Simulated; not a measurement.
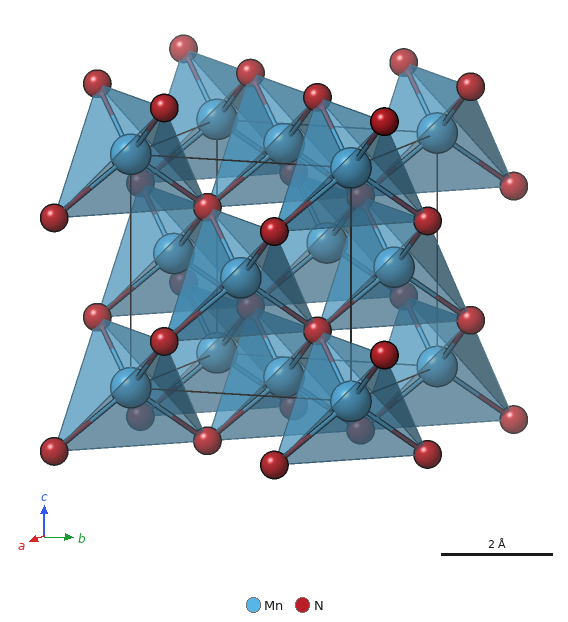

Fig. 1: The input geometry (polyhedral view of the cell 4 times as large as that of the calculation, set on its symmetry axes, seen slightly off an axis; polyhedra are completed across the faces of the cell).

Single-point calculation of MnN

System: MnN (F-43m, 2 atoms in the cell).
Method: DFT PBE, scalar-relativistic, plane waves, PAW, spin-polarised.

The structure derives from a Materials Project entry. It belongs to a series of runs on one base structure; here: the second end member. Figures and captions count atoms from 1; the log counts them from 0 in places.

Input file
```yaml
crystal:
  lattice:
    - [0.0, 2.1325105445, 2.1325105445]
    - [2.1325105445, 0.0, 2.1325105445]
    - [2.1325105445, 2.1325105445, 0.0]
  atoms:
    - { symbol: Mn, position: [0.0, 0.0, 0.0], spin: 4.0 }
    - { symbol: "N", position: [0.75, 0.75, 0.75] }
basis:
  ecutwfc: 420
kpoints:
  mp_grid: { grid: [8, 8, 8] }
hamiltonian:
  xc: pbe
scf:
  occupations: { method: gaussian, width: 0.1 }
  lower_state_search: "off"
output:
  forces: true
  stress: true
  eigenvalues: true
  populations: true
magnetization:
  spin_polarized: true
```

Run on 2 threads of AMD EPYC (Zen 3), 64 GiB of memory available, shared host.

Launch command:
```bash
dft run input.yaml --threads 2 --pin off --max-ram 5120MiB --backend cpu --events-out ev --progress --plain --runs-dir out
```

Log
```
Engine: dft, x86_64-unknown-linux-gnu
Pseudopotentials: kind: paw
Pseudopotential: Mn, paw, valence charge 15, recommended cutoff 420 eV (normal), Mn.paw
Pseudopotential: N, paw, valence charge 5, recommended cutoff 420 eV (normal), N.paw
Functional definition: PBE
  parameter kappa = 0.804
  parameter beta = 0.06672455060314922
  exchange = pbe_x(kappa = kappa, mu = beta*pi^2/3)
  correlation = pbe_c(beta = beta)
Crystal: 2 atoms, lattice volume = 19.396 Å³
Basis set: ecut = 420 eV, 339 PW (Γ), exchange–correlation on 48×48×48 points (8 copies of the dense FFT grid, shifted against one another)
Bands: 16, of which v1, the nominal top of the filled ones, is band 10 counted from 1 (9 counted from 0)
Symmetry: 24 space group operations
Space group: F-43m (ITA 216), of the structure as read, at distance tolerance 2.7e-5 Å
Magnetic group: BNS 216.74 (UNI 1576), of the structure as read, at distance tolerance 2.7e-5 Å
k-points: 29 of 512 (time reversal used)
Non-local potential: Mn, projectors of the file, l = 0: 3, l = 1: 2, l = 2: 3, l = 3: 1
Non-local potential: N, projectors of the file, l = 0: 2, l = 1: 2, l = 2: 1
PAW form: soft (Blöchl's): semilocal exchange-correlation on the pseudo side does not see the compensation charge
PAW one-centre angular grid: Mn, 590 points (default); XC on 64 Gauss nodes
PAW one-centre angular grid: N, 110 points (default); XC on 64 Gauss nodes
Initial density: superposition of atomic densities (chi_scale 0.1, normalization cell, long waves kept (reshape's long-wave potential 0.00 eV rms))
Starting moments: Σ|m| = 4 μB on 1 of 2 sites
Initial wavefunctions: pseudopotential atomic-orbital guess
Functional: x = pbe(κ = 0.804, μ = 0.2195149727645171), c = pbe(β = 0.06672455060314922)
SCF iter   1: F=—  HF=-4283.019811 eV  |F-HF|=—  |Δ(HF+E_count)|=         —  Δρ=9.58e-2 (↑5.86e-2 ↓9.58e-2)  dr2=8.64e-1  dr2_m=9.27e-1  M=2.700 μB ∫|m|=2.919 μB  β_m=0.30  ethr=3.10e-3  ⟨swp⟩=4.0  Hψ=3888  notcnv=0
Mixer restart at iter 1: flushing history
preconditioner: auto → none  [metal: Δε(μ)=0.053 eV  Ē_g=13.048 eV  σ=0.100 eV  W_gap=0.29  n_scr=8 (ndim 8)  ℏωp=29.2 eV  f_vac=0.000  D(μ)=1.76/eV (n_scr^D=14)  sad-step TF]
spin-set hold released at iteration 1 (the charge has settled, or the pull on large starting moments outlasts its swing): the magnetisation degrees of freedom join the quasi-Newton model from the next iteration; the mixer history was flushed
SCF iter   2: F=—  HF=-4283.024302 eV  |F-HF|=—  |Δ(HF+E_count)|=   4.49e-3  Δρ=7.56e-2 (↑5.98e-2 ↓7.56e-2)  dr2=4.01e-1  dr2_m=7.40e-1  M=2.544 μB ∫|m|=2.768 μB  β_m=0.52  ethr=3.10e-3  ⟨swp⟩=2.0  Hψ=1645  notcnv=0  defer=86
SCF iter   3: F=—  HF=-4283.476732 eV  |F-HF|=—  |Δ(HF+E_count)|=   4.52e-1  Δρ=8.42e-2 (↑2.30e-2 ↓8.42e-2)  dr2=1.48e0  dr2_m=2.86e-1  M=1.870 μB ∫|m|=2.170 μB  β_m=0.53  ethr=2.01e-3  ⟨swp⟩=3.2  Hψ=1581  notcnv=0  defer=86
SCF iter   4: F=—  HF=-4283.630973 eV  |F-HF|=—  |Δ(HF+E_count)|=   1.54e-1  Δρ=7.90e-2 (↑7.90e-2 ↓2.56e-2)  dr2=1.69e0  dr2_m=1.75e-1  M=1.425 μB ∫|m|=1.617 μB  β_m=0.39  ethr=2.01e-3  ⟨swp⟩=3.2  Hψ=2269  notcnv=0  defer=81
SCF iter   5: F=—  HF=-4283.426141 eV  |F-HF|=—  |Δ(HF+E_count)|=   2.05e-1  Δρ=2.35e-2 (↑2.35e-2 ↓1.92e-2)  dr2=2.15e-1  dr2_m=2.49e-2  M=1.236 μB ∫|m|=1.367 μB  β_m=0.55  ethr=2.01e-3  ⟨swp⟩=2.1  Hψ=1653  notcnv=0  defer=80
SCF iter   6: F=—  HF=-4283.404676 eV  |F-HF|=—  |Δ(HF+E_count)|=   2.15e-2  Δρ=1.89e-2 (↑1.89e-2 ↓1.45e-2)  dr2=3.69e-3  dr2_m=4.80e-2  M=1.322 μB ∫|m|=1.474 μB  β_m=0.60  ethr=1.08e-3  ⟨swp⟩=2.1  Hψ=1125  notcnv=0  defer=80
SCF iter   7: F=—  HF=-4283.420935 eV  |F-HF|=—  |Δ(HF+E_count)|=   1.63e-2  Δρ=4.10e-3 (↑1.09e-3 ↓4.10e-3)  dr2=4.00e-3  dr2_m=6.64e-4  M=1.242 μB ∫|m|=1.334 μB  β_m=0.68  ethr=1.85e-5  ⟨swp⟩=2.1  Hψ=1966  notcnv=0  defer=79
SCF iter   8: F=—  HF=-4283.420724 eV  |F-HF|=—  |Δ(HF+E_count)|=   2.11e-4  Δρ=6.36e-4 (↑6.36e-4 ↓5.86e-4)  dr2=1.24e-4  dr2_m=3.45e-5  M=1.230 μB ∫|m|=1.312 μB  β_m=0.84  ethr=1.85e-5  ⟨swp⟩=1.7  Hψ=1000  notcnv=0  defer=79
SCF iter   9: F=—  HF=-4283.420782 eV  |F-HF|=—  |Δ(HF+E_count)|=   5.84e-5  Δρ=2.55e-4 (↑1.56e-4 ↓2.55e-4)  dr2=2.17e-5  dr2_m=2.54e-6  M=1.230 μB ∫|m|=1.311 μB  β_m=0.92  ethr=6.22e-7  ⟨swp⟩=2.2  Hψ=1285  notcnv=0  defer=79
SCF iter  10: F=—  HF=-4283.420740 eV  |F-HF|=—  |Δ(HF+E_count)|=   4.22e-5  Δρ=6.99e-5 (↑6.99e-5 ↓4.71e-5)  dr2=1.37e-7  dr2_m=5.74e-7  M=1.230 μB ∫|m|=1.312 μB  β_m=0.96  ethr=1.08e-7  ⟨swp⟩=2.3  Hψ=1128  notcnv=0  defer=79
SCF iter  11: F=—  HF=-4283.420740 eV  |F-HF|=—  |Δ(HF+E_count)|=   2.01e-7  Δρ=4.54e-5 (↑4.24e-5 ↓4.54e-5)  dr2=1.32e-8  dr2_m=3.38e-7  M=1.230 μB ∫|m|=1.311 μB  β_m=0.98  ethr=5.00e-10  ⟨swp⟩=8.2  Hψ=4380  notcnv=0
iter 12 did not close the SCF: its close was put off for a magnetic moment that had not settled (scf_convergence_deferred on its scf_iter line)
SCF iter  12: F=-4283.420741 eV  HF=-4283.420741 eV  |F-HF|=1.87e-8  |Δ(HF+E_count)|=   1.38e-7  Δρ=1.88e-5 (↑1.03e-5 ↓1.88e-5)  dr2=2.97e-8  dr2_m=3.39e-8  M=1.229 μB ∫|m|=1.311 μB  β_m=0.99  ethr=6.59e-11  ⟨swp⟩=3.7  Hψ=2570  notcnv=0
SCF iter  13: F=-4283.420741 eV  HF=-4283.420741 eV  |F-HF|=6.00e-11  |Δ(HF+E_count)|=   8.75e-9  Δρ=4.13e-6 (↑2.61e-6 ↓4.13e-6)  dr2=5.91e-10  dr2_m=1.97e-9  M=1.229 μB ∫|m|=1.311 μB  ethr=6.59e-11  ⟨swp⟩=2.2  Hψ=2865  notcnv=0
SCF 1 converged in 13 iterations: F = -4283.420741 eV  dr2 = 5.91e-10
  greatest PAW one-centre occupation: 1.000 electrons in one spin orbital (limit 2), on the Mn atom at site 0 (counted from 0), in its partial waves of l = 0
```

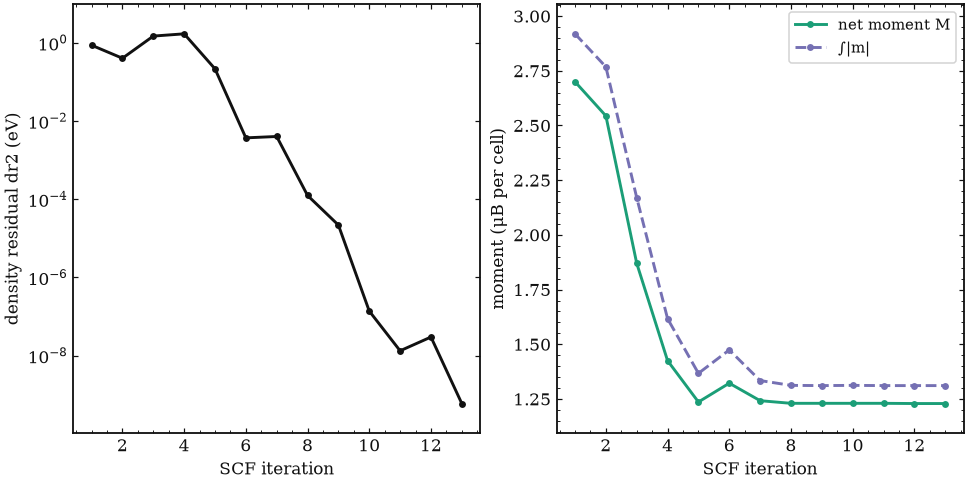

Fig. 2: Convergence of the self-consistent field: density residual dr2 and magnetic moment against the SCF iteration. The residual falls unevenly and jumps up by a factor of two or more 2 times on the way down. The net moment goes from 2.7 to 1.2 μB per cell.

```
SCF converged after 13 iterations
Magnetization: 1.2290 μB (10.6145 up, 9.3855 down)
Absolute magnetization: 1.3107 μB (∫|ρ↑−ρ↓|, with the PAW one-centre terms)
Spin contamination: 0.0185 ħ² per cell (⟨S²⟩ above its minimum at these occupations)
Per-site moments (μB) at R_I (Å): [(1.0553030784408706, 0.7618084259672641), (-0.028652602542352072, 0.7618084259672641)]
Free energy (F): -4283.420741 eV
Harris-Foulkes:  -4283.420741 eV  (|F-HF|=6.00e-11)
Internal energy: -4283.409461 eV  (E = F + TS)
E sigma→0 (E₀):  -4283.415101 eV
Entropy (-TS):   -0.011280 eV (-5.640 meV/atom)
Fermi energy:    14.943229 eV
--- Per-component energies (eV) ---
  E_band       = -221.857788
  E_kinetic    = 437.845020
  E_local      = -2129.294297  (includes V_loc(G=0)·N_el)
  E_nonlocal   = 284.591222
  E_hartree    = 860.695437
  E_xc         = -174.687720
  E_vxc        = -223.213633  (∫ρ·V_xc dr)
  E_paw        = -1424.558504  (= ΣΔE_a)
  E_vpaw       = -313.178168  (= ΣTr[D̂ρ^β])
  E_aug_tail   = 0.000083  (compensation charges beyond the density's cutoff)
  E_ewald      = -2138.000701
  E_smearing   = -0.011280  (= −TS)
  E_closure    = 0.000000  (closes the sum)
  Σ components = -4283.420741   (vs F -4283.420741, Δ=0.00e0)
--- Forces (eV/Å), atoms counted from 1 ---
  atom   1  Mn    -0.00000000     0.00000000     0.00000000
  atom   2  N      0.00000000    -0.00000000     0.00000000
  max |Σ_I F_I| component: 1.79e-16 eV/Å
--- Stress (GPa, compression-positive) ---
        3.419407      -0.000000       0.000000
        0.000000       3.419407      -0.000000
        0.000000      -0.000000       3.419407
  P = ⅓ Tr σ = 3.4194 GPa (34.194 kbar)
--- Band table (eV; the first three rows and the last of 58) ---
  k-point 0 ↑: bands = ["-65.4716", "-34.1876", "-34.1876", "-34.1876", "-2.1929", "8.9002", "8.9002", "8.9002", "13.2827", "13.2827", "18.2260", "18.9820", "18.9820", "18.9820", "30.7436", "30.7436"]
  k-point 1 ↑: bands = ["-65.4694", "-34.2072", "-34.1905", "-34.1905", "-1.9865", "8.6471", "8.9974", "8.9974", "13.2396", "13.2396", "18.1008", "18.8191", "18.8191", "19.2265", "29.1467", "31.0041"]
  k-point 2 ↑: bands = ["-65.4643", "-34.2543", "-34.1975", "-34.1975", "-1.4678", "8.2029", "9.2052", "9.2052", "13.2491", "13.2491", "16.7067", "18.3378", "18.3378", "20.8411", "26.7974", "31.0873"]
  k-point 28 ↓: bands = ["-64.1026", "-32.9777", "-32.9513", "-32.9219", "-0.2150", "8.4768", "9.8340", "10.7983", "12.9408", "14.4767", "15.7614", "16.2967", "17.5640", "24.6505", "27.4058", "29.6024"]
--- Löwdin populations: 2 sites ---
  site symbol       q [e]    m [muB]
     0     Mn     14.2491     1.2575
     1      N      5.6276    -0.0349
  spilling = 0.006168 (of n_electrons = 20.000000)
```

File populations.tsv
```
# site	symbol	l	j	q_up	q_dn
# orbitals = lowdin
# n_electrons = 20.000000
# spilling = 0.006168
0	Mn	0_3S	-	0.998851	0.998871
0	Mn	0_4S	-	0.224336	0.212624
0	Mn	1_3P	-	2.992597	2.992903
0	Mn	2_3D	-	3.537518	2.291367
1	N	0_2S	-	0.797341	0.786651
1	N	1_2P	-	1.999007	2.044576
```

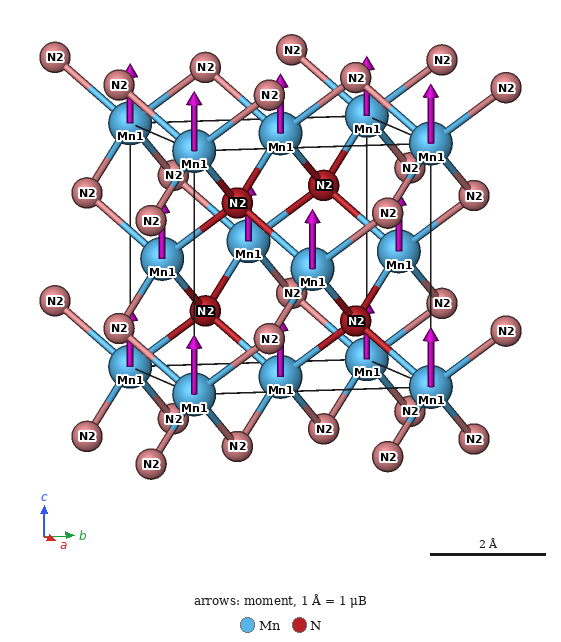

Fig. 3: Magnetic moments of the sites as pink arrows (ball-and-stick view of the cell 4 times as large as that of the calculation, set on its symmetry axes, seen slightly off an axis; neighbours outside the cell are drawn fainter; atoms are numbered from 1 in the order of the input); small moments hardly show. The run is collinear, so the axis drawn is arbitrary. Site moments: Mn1 (1.06 μB). They are counted near the atoms and needn't add up to the moment of the cell.

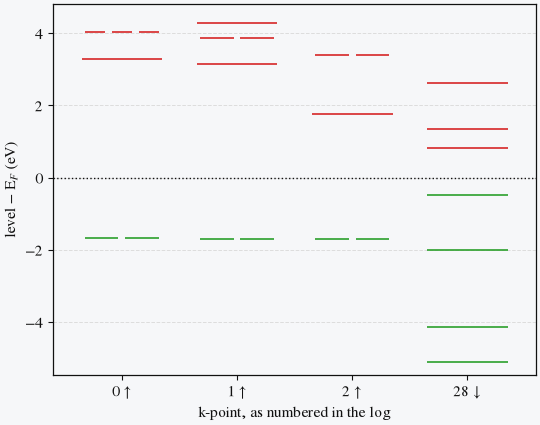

Fig. 4: Kohn–Sham levels near the Fermi level (dotted) at the few k-points that the log prints; levels within 0.02 eV of each other stand side by side. The system is metallic on the full mesh.

Summary

| quantity | value |
| --- | --- |
| outcome | converged |
| space group (tolerance 0.01 Å) | F-43m (216) |
| electrons treated | 20 |
| free energy | −4283.4207 eV |
| Fermi energy | 14.943 eV |
| gap on the k-point mesh | none (metallic) |
| net moment of the cell | 1.23 μB |
| integrated absolute moment | 1.31 μB |
| pressure | 3.42 GPa |
| largest force (length of the vector) | under 0.001 eV/Å |
| wall time | 1.8 s (CPU time 3.3 s) |
| peak memory | 0.34 GiB |
